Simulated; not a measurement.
# Charge states of V_F in YOF

An F vacancy (V_F) in YOF (R3̄m), in a supercell of 108 atoms, by PBEsol. Formation energies are given with chemical potentials of the pure elements. For F this is the F-rich limit, where the defect costs the most; other conditions shift all charge states alike. The solid line is the lowest formation energy, dotted lines continue each charge state, and the slope is the charge.

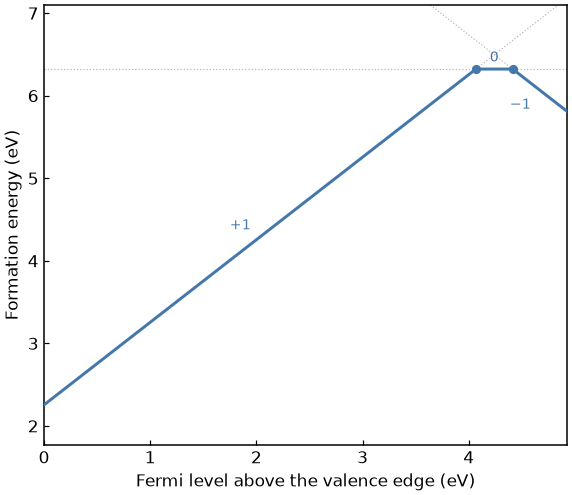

As the Fermi level rises through the gap, the lowest state goes +1 → 0 → −1. The transition levels are ε(+1/0) = 4.07 eV and ε(0/−1) = 4.41 eV, counted from the valence edge.

Charge states from +1 to −1 were run. Charged states carry corrections for the periodic images and the potential's zero, of up to 0.17 eV. PBEsol gives a gap of 4.93 eV, probably less than the measured one, and it can misplace deep levels by an eV or more. The host's structure is taken as given; whether YOF has it at room conditions isn't tested.

Values given without a source come from calculations.

Measured cost of this study's runs, whether or not they are used above, on shared hosts:

| run | level | formula | atoms | charge | k-mesh | cutoff | hardware | wall time |
| --- | --- | --- | --- | --- | --- | --- | --- | --- |
| DFPT phonons | PBEsol | YOF | 6 | 0 | 7×7×7 | 420 eV | 32 threads of Arm Neoverse V2 | 17 s |
| relaxation of atoms | PBEsol | Y36O36F35 | 107 | -1 | 1×1×1 | 420 eV | 1 × NVIDIA GB200 with 32 threads of Arm Neoverse V2 | 6.3 s |
| relaxation of atoms | PBEsol, spin-polarised | Y36O36F35 | 107 | 0 | 1×1×1 | 420 eV | 1 × NVIDIA GB200 with 32 threads of Arm Neoverse V2 | 6.3 s |
| relaxation of atoms | PBEsol | Y36O36F35 | 107 | +1 | 1×1×1 | 420 eV | 1 × NVIDIA GB200 with 32 threads of Arm Neoverse V2 | 4.2 s |
| relaxation of atoms and bands | PBEsol | YOF | 54 | 0 | 1×1×2 | 420 eV | 1 × NVIDIA GB200 with 32 threads of Arm Neoverse V2 | 16 s |
| place-levels (post-processing) | PBEsol | Y36O36F35 | 107 | 0 | – | – | 32 threads of Arm Neoverse V2 | 0.13 s |

Each time is that of one step. Some steps read the files of earlier runs, which need not all be listed here.
